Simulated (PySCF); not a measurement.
# TPSS/def2-TZVPP run of CuF (fluorocopper)

Aim: the energy change on altering one bond length of CuF (fluorocopper) at TPSS/def2-TZVPP, from 2 runs. 

The results are computed with PySCF 2.14.0.

2 further runs of the same task are left out: 2 set aside as unsound or not needed.

**The experiment to reproduce.**

From NIST CCCBDB, for the gas: dipole moment 5.77 D.

How close the calculation comes is told below.

## Step 1: The structure to begin with

CuF has 2 atoms, charge 0, and is taken as a singlet. As SMILES, `[F][Cu]`. The shape is that of a PBE0-D4/def2-TZVP optimisation.

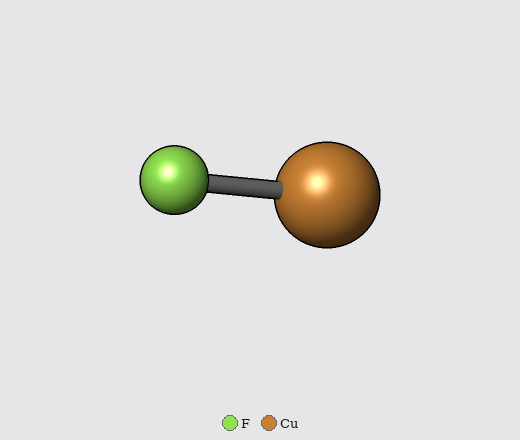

The structure, seen from a chosen angle (fluorine green, copper orange).

## Step 2: A single-point energy at TPSS/def2-TZVPP

input.xyz reads:

```xyz
2
CuF
F      0.751010    -0.268940     0.377080
Cu    -0.751010     0.268940    -0.377080
```

run.py reads:

```python
from pyscf import gto, dft

mol = gto.Mole()
mol.atom = 'input.xyz'
mol.verbose = 3
mol.max_memory = 1860
mol.basis = 'def2-tzvpp'
mol.build()

mf = dft.RKS(mol)
mf.xc = 'tpss'
mf.conv_tol = 1e-10
mf.grids.level = 5
mf.kernel()
if not mf.converged:
    mf = mf.newton().run(mf.mo_coeff, mf.mo_occ)

etot = mf.e_tot
print('E = %.10f Eh' % etot)
```

Launch:

```bash
$ OMP_NUM_THREADS=1 python run.py
```

Output:

```text
converged SCF energy = -1740.44634917915
E = -1740.4463491791 Eh
```

Run time: 17 s. Hardware: 1 thread of Arm Neoverse V2, shared host; peak memory 0.51 GiB.

## Step 3: The distorted shape

input.py reads:

```python
from pyscf import gto, dft

mol = gto.M(
    atom='''
F        1.501988      -0.537869       0.754144
Cu      -0.751010       0.268940      -0.377080
''',
    verbose=3,
    basis='def2-tzvpp',
    max_memory=1860,
    charge=0,
)

ks = dft.RKS(mol)
ks.xc = 'tpss'
ks.conv_tol = 1e-10
ks.grids.level = 5
ks.kernel()
if not ks.converged:
    ks = ks.newton().run(ks.mo_coeff, ks.mo_occ)

e_final = ks.e_tot
print('E(%s) = %.9f' % ('TPSS', e_final))
```

Launch:

```bash
$ OMP_NUM_THREADS=1 python input.py
```

Output:

```text
converged SCF energy = -1740.37011052244
E(TPSS) = -1740.370110522
```

Run time: 18 s. Hardware: 1 thread of Arm Neoverse V2, shared host; peak memory 0.51 GiB.

## Step 4: Results

At TPSS/def2-TZVPP:

| quantity | value |
| --- | --- |
| first shape: total energy | -1740.44635 Eh |
| first shape: dipole moment | 4.73 D |
| first shape: HOMO energy | -5.87 eV |
| first shape: LUMO energy | -3.80 eV |
| first shape: HOMO–LUMO gap | 2.07 eV |
| distorted shape: total energy | -1740.37011 Eh |
| distorted shape: dipole moment | 7.25 D |
| distorted shape: HOMO energy | -5.75 eV |
| distorted shape: LUMO energy | -4.89 eV |
| distorted shape: HOMO–LUMO gap | 0.86 eV |
| energy change with the F1–Cu2 bond stretched from 1.765 to 2.647 Å | 2.075 eV |

In words: With the F1–Cu2 bond stretched from 1.765 to 2.647 Å the energy rises by 2.07 eV (200 kJ/mol). The first shape isn't relaxed at this level, so the change isn't measured from a minimum. A restricted reference can't describe the breaking bond well at this length. The measured dipole moment is 5.77 D (NIST CCCBDB); the computed value is 1.04 D (18 %) too low.
